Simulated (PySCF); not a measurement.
## Run report: CH₂CuNO, property calculation

- system: CH₂CuNO (Cu(CO)(NH2)), SMILES [NH2][Cu]<-[C-]#[O+]
- method: M06-2X/def2-SVP, RKS (PySCF 2.14.0)

The geometry comes from this level: GFN2-xTB.

Figures and captions count atoms from 1; PySCF's output counts them from 0.

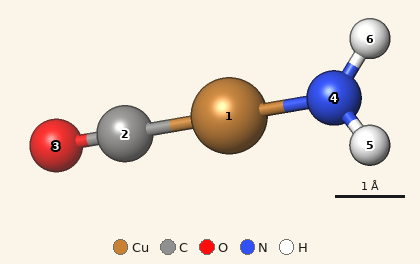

Figure 1. The structure (ball-and-stick view, seen at a tilt; atoms are numbered from 1 in the order of the input). Sticks mark near contacts.

The input (input.py)
```python
import numpy
from pyscf import gto, scf, dft, lo

mol = gto.M(
    atom=[
    ('Cu', (0.001000, 0.002210, 0.301580)),
    ('C', (0.007150, 0.003870, 2.037920)),
    ('O', (0.008960, 0.003470, 3.182660)),
    ('N', (-0.004050, -0.001390, -1.443420)),
    ('H', (0.548940, -0.603040, -2.039010)),
    ('H', (-0.562010, 0.594880, -2.039720)),
],
    verbose=4,
    basis='def2-svp',
    max_memory=1860,
)

mf = dft.RKS(mol)
mf.xc = 'm06-2x'
mf.conv_tol = 1e-10
mf.grids.level = 8
mf.kernel()
if not mf.converged:
    mf = mf.newton().run(mf.mo_coeff, mf.mo_occ)

e_tot = mf.e_tot
print('E = %.10f Eh' % e_tot)
dip = mf.dip_moment()
pop, q = mf.mulliken_pop()
quad = mf.quad_moment()
occ = mf.mo_coeff[:, mf.mo_occ > 0]
iaos = lo.vec_lowdin(lo.iao.iao(mol, occ), mf.get_ovlp())
c = iaos.T @ mf.get_ovlp() @ occ
pop_iao, q_iao = scf.hf.mulliken_pop(lo.iao.reference_mol(mol), (c * mf.mo_occ[mf.mo_occ > 0]) @ c.T, numpy.eye(c.shape[0]), verbose=0)
print('IAO charges', numpy.round(q_iao, 4))
```

Machine: 1 thread of Arm Neoverse V1, 24 GiB of memory available, shared host.

Command:
```bash
OMP_NUM_THREADS=1 python input.py
```

Output
```
PySCF version 2.14.0

[INPUT] num. atoms = 6
[INPUT] num. electrons = 52
[INPUT] charge = 0
[INPUT] spin (= nelec alpha-beta = 2S) = 0
[INPUT] symmetry False subgroup None
[INPUT] Mole.unit = angstrom
[INPUT] Symbol           X                Y                Z      unit          X                Y                Z       unit  Magmom
[INPUT]  1 Cu     0.001000000000   0.002210000000   0.301580000000 AA    0.001889726125   0.004176294735   0.569903604646 Bohr   0.0
[INPUT]  2 C      0.007150000000   0.003870000000   2.037920000000 AA    0.013511541791   0.007313240102   3.851110663774 Bohr   0.0
[INPUT]  3 O      0.008960000000   0.003470000000   3.182660000000 AA    0.016931946076   0.006557349652   6.014355747608 Bohr   0.0
[INPUT]  4 N     -0.004050000000  -0.001390000000  -1.443420000000 AA   -0.007653390804  -0.002626719313  -2.727668482720 Bohr   0.0
[INPUT]  5 H      0.548940000000  -0.603040000000  -2.039010000000 AA    1.037346258819  -1.139580442158  -3.853170465249 Bohr   0.0
[INPUT]  6 H     -0.562010000000   0.594880000000  -2.039720000000 AA   -1.062044979267   1.124160276981  -3.854512170798 Bohr   0.0

nuclear repulsion = 215.338170493923
number of shells = 35
number of NR pGTOs = 159
number of NR cGTOs = 83
basis = def2-svp
ecp = {}

******** <class 'pyscf.dft.rks.RKS'> ********
method = RKS
initial guess = minao
damping factor = 0
level_shift factor = 0
DIIS = <class 'pyscf.scf.diis.CDIIS'>
diis_start_cycle = 1
diis_space = 8
diis_damp = 0
SCF conv_tol = 1e-10
SCF conv_tol_grad = None
SCF max_cycles = 50
direct_scf = True
direct_scf_tol = 1e-13
XC library pyscf.dft.libxc version 7.0.0
    S. Lehtola, C. Steigemann, M. J.T. Oliveira, and M. A.L. Marques.,  SoftwareX 7, 1–5 (2018)
XC functionals = m06-2x
    Y. Zhao and D. G. Truhlar.,  Theor. Chem. Acc. 120, 215 (2008)
    Y. Zhao and D. G. Truhlar.,  Theor. Chem. Acc. 120, 215 (2008)
radial grids:
    Treutler-Ahlrichs [JCP 102, 346 (1995); DOI:10.1063/1.469408] (M4) radial grids

becke partition: Becke, JCP 88, 2547 (1988); DOI:10.1063/1.454033
pruning grids: <function nwchem_prune>
grids dens level: 8
symmetrized grids: False
atomic radii adjust function: <function treutler_atomic_radii_adjust>
small_rho_cutoff = 0
Set gradient conv threshold to 1e-05
Initial guess from minao.
tot grids = 519912
init E= -1809.31347216315
  HOMO = -0.240116043265342  LUMO = -0.0577120727658904  gap/eV = 4.96346
cycle= 1 E= -1808.97195945174  delta_E= 0.342  |g|= 1.49  |ddm|= 2.69
  HOMO = -0.175279095043194  LUMO = -0.0778929802623258  gap/eV = 2.65001
cycle= 2 E= -1808.33662307652  delta_E= 0.635  |g|= 2.33  |ddm|= 2.46
  HOMO = -0.235734228469767  LUMO = -0.0392222385728855  gap/eV = 5.34736
cycle= 3 E= -1809.2935495867  delta_E= -0.957  |g|= 0.259  |ddm|= 1.61
  HOMO = -0.243198501597758  LUMO = -0.0305787304267493  gap/eV = 5.78568
cycle= 4 E= -1809.3020405127  delta_E= -0.00849  |g|= 0.162  |ddm|= 0.199
  HOMO = -0.240836536033887  LUMO = -0.027734529202224  gap/eV = 5.79880
cycle= 5 E= -1809.30599671522  delta_E= -0.00396  |g|= 0.0257  |ddm|= 0.108
  HOMO = -0.236920964822287  LUMO = -0.0293730865980413  gap/eV = 5.64767
cycle= 6 E= -1809.30610811594  delta_E= -0.000111  |g|= 0.00774  |ddm|= 0.0249
  HOMO = -0.238475094786267  LUMO = -0.0292003224803645  gap/eV = 5.69466
cycle= 7 E= -1809.30612341948  delta_E= -1.53e-05  |g|= 0.002  |ddm|= 0.00845
  HOMO = -0.238232824735589  LUMO = -0.0289565446533828  gap/eV = 5.69470
cycle= 8 E= -1809.30612483647  delta_E= -1.42e-06  |g|= 0.000653  |ddm|= 0.00322
  HOMO = -0.238213026317322  LUMO = -0.0290786351698253  gap/eV = 5.69084
cycle= 9 E= -1809.306125052  delta_E= -2.16e-07  |g|= 0.000219  |ddm|= 0.00123
  HOMO = -0.238220381265818  LUMO = -0.0290549303785719  gap/eV = 5.69168
cycle= 10 E= -1809.30612508537  delta_E= -3.34e-08  |g|= 0.000109  |ddm|= 0.000495
  HOMO = -0.238230554028306  LUMO = -0.0290529482536224  gap/eV = 5.69201
cycle= 11 E= -1809.3061250924  delta_E= -7.03e-09  |g|= 2.18e-05  |ddm|= 0.000289
  HOMO = -0.238230514924198  LUMO = -0.0290505773753891  gap/eV = 5.69208
cycle= 12 E= -1809.30612509266  delta_E= -2.55e-10  |g|= 4.33e-06  |ddm|= 4.95e-05
  HOMO = -0.238230556738803  LUMO = -0.0290494175405103  gap/eV = 5.69211
cycle= 13 E= -1809.30612509268  delta_E= -2.55e-11  |g|= 1.24e-06  |ddm|= 2e-05
  HOMO = -0.238230739864253  LUMO = -0.029049215068758  gap/eV = 5.69212
```

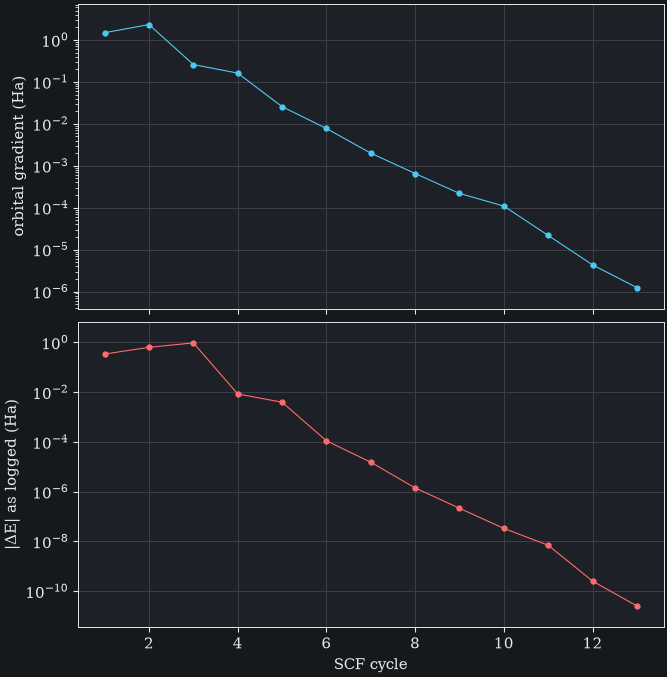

Figure 2. Convergence of the self-consistent field: orbital gradient and size of the energy change against the SCF cycle. The residual falls almost steadily, with no more than small rises.

```
Extra cycle  E= -1809.30612509269  delta_E= -7.05e-12  |g|= 2.44e-06  |ddm|= 3.05e-06
converged SCF energy = -1809.30612509269
E = -1809.3061250927 Eh
Dipole moment(X, Y, Z, Debye):  0.00429,  0.00120,  1.87314
 ** Mulliken pop  **
pop of  0 Cu 1s           1.99996
pop of  0 Cu 2s           1.99972
pop of  0 Cu 3s           1.99863
pop of  0 Cu 4s           0.57979
pop of  0 Cu 5s           0.01786
pop of  0 Cu 2px          1.99960
pop of  0 Cu 2py          1.99960
pop of  0 Cu 2pz          1.99948
pop of  0 Cu 3px          2.00110
pop of  0 Cu 3py          2.00106
pop of  0 Cu 3pz          2.00575
pop of  0 Cu 4px          0.09647
pop of  0 Cu 4py          0.08671
pop of  0 Cu 4pz          0.27335
pop of  0 Cu 3dxy         1.64626
pop of  0 Cu 3dyz         1.52176
pop of  0 Cu 3dz^2        1.45254
pop of  0 Cu 3dxz         1.51915
pop of  0 Cu 3dx2-y2      1.64687
pop of  0 Cu 4dxy         0.35318
pop of  0 Cu 4dyz         0.36726
pop of  0 Cu 4dz^2        0.36164
pop of  0 Cu 4dxz         0.36710
pop of  0 Cu 4dx2-y2      0.35288
pop of  0 Cu 4f-3         0.00000
pop of  0 Cu 4f-2         0.00001
pop of  0 Cu 4f-1         0.00009
pop of  0 Cu 4f+0         0.00029
pop of  0 Cu 4f+1         0.00009
pop of  0 Cu 4f+2         0.00001
pop of  0 Cu 4f+3         0.00000
pop of  1 C 1s            1.98946
pop of  1 C 2s            1.07715
pop of  1 C 3s            0.44304
pop of  1 C 2px           0.43046
pop of  1 C 2py           0.42908
pop of  1 C 2pz           0.85874
pop of  1 C 3px           0.21662
pop of  1 C 3py           0.21502
pop of  1 C 3pz           0.20723
pop of  1 C 3dxy          0.00017
pop of  1 C 3dyz          0.02941
pop of  1 C 3dz^2         0.02283
pop of  1 C 3dxz          0.02954
pop of  1 C 3dx2-y2       0.00017
pop of  2 O 1s            1.99028
pop of  2 O 2s            1.12901
pop of  2 O 3s            0.62296
pop of  2 O 2px           0.88893
pop of  2 O 2py           0.88707
pop of  2 O 2pz           1.01679
pop of  2 O 3px           0.55515
pop of  2 O 3py           0.55439
pop of  2 O 3pz           0.36741
pop of  2 O 3dxy          0.00000
pop of  2 O 3dyz          0.00717
pop of  2 O 3dz^2         0.00942
pop of  2 O 3dxz          0.00716
pop of  2 O 3dx2-y2       0.00000
pop of  3 N 1s            1.98840
pop of  3 N 2s            0.95078
pop of  3 N 3s            0.49838
pop of  3 N 2px           0.81835
pop of  3 N 2py           0.80273
pop of  3 N 2pz           0.79303
pop of  3 N 3px           0.62702
pop of  3 N 3py           0.58776
pop of  3 N 3pz           0.49719
pop of  3 N 3dxy          0.00170
pop of  3 N 3dyz          0.00400
pop of  3 N 3dz^2         0.00125
pop of  3 N 3dxz          0.00352
pop of  3 N 3dx2-y2       0.00006
pop of  4 H 1s            0.71252
pop of  4 H 2s            0.13971
pop of  4 H 2px           0.01556
pop of  4 H 2py           0.01596
pop of  4 H 2pz           0.01274
pop of  5 H 1s            0.71253
pop of  5 H 2s            0.13971
pop of  5 H 2px           0.01561
pop of  5 H 2py           0.01590
pop of  5 H 2pz           0.01274
 ** Mulliken atomic charges  **
charge of    0Cu =      0.35180
charge of    1C =      0.05109
charge of    2O =     -0.03573
charge of    3N =     -0.57419
charge of    4H =      0.10352
charge of    5H =      0.10351
Traceless quadrupole moment (Debye*A):

IAO charges [ 0.6877  0.1274 -0.1747 -1.0807  0.2201  0.2202]
```

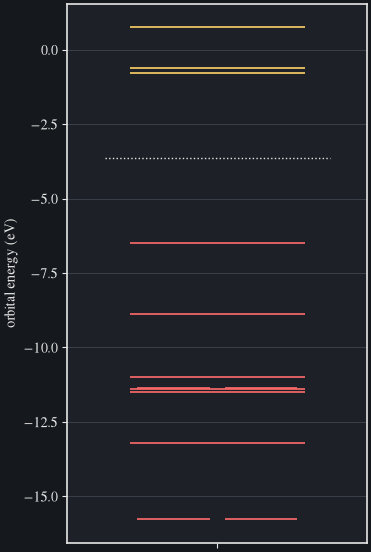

Figure 3. Orbital energies near the frontier; the dotted line parts filled from empty levels, and levels within 0.02 eV of each other stand side by side. Highest filled −6.48 eV, lowest empty −0.79 eV, 5.69 eV apart.

Key numbers

| quantity | value |
| --- | --- |
| outcome | converged |
| total energy | −1809.306125 hartree |
| basis functions | 83 |
| HOMO | −6.48 eV |
| LUMO | −0.79 eV |
| dipole moment | 1.87 D |
| wall time | 80 s |
| peak memory | 0.49 GiB |
